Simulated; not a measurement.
# The crystal structure of LaNiC₂

LaNiC₂, orthorhombic, space group Amm2 (No. 38); a = 3.951 Å, b = 4.525 Å and c = 6.034 Å. The picture shows the structure after relaxing cell and atoms with PBEsol.

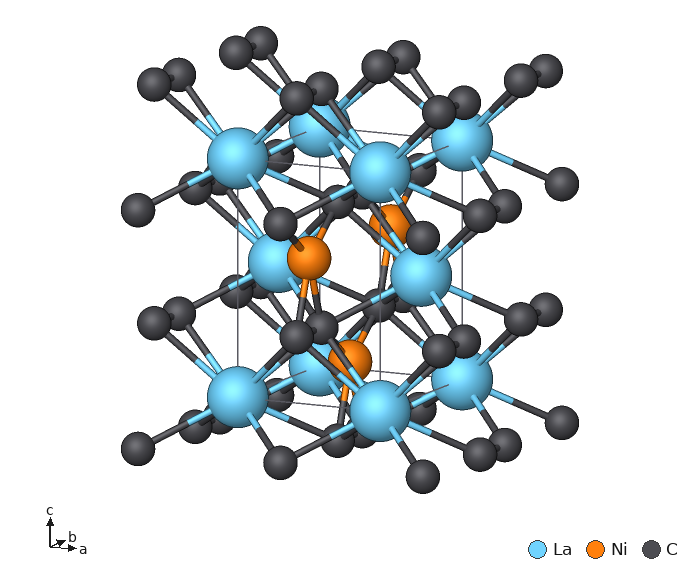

The frame is the conventional cell. Atoms beyond the cell are drawn where they complete the neighbours of those inside.

Around each La lie eight C, 2.77–2.80 Å away. Around each Ni lie four C, 1.95–2.00 Å away. Each C is bound to one C, four La and two Ni. The bonds link all atoms into one three-dimensional net.

The conventional cell holds 2 formula units in 107.9 Å³, which makes a density of 6.82 g/cm³.

Run time: 8.5 min on 4 threads of Arm Neoverse V1, shared host (cell relaxation, PBEsol, spin-orbit, LaNiC2, 4 atoms, k-mesh 10×10×10, cutoff 420 eV).
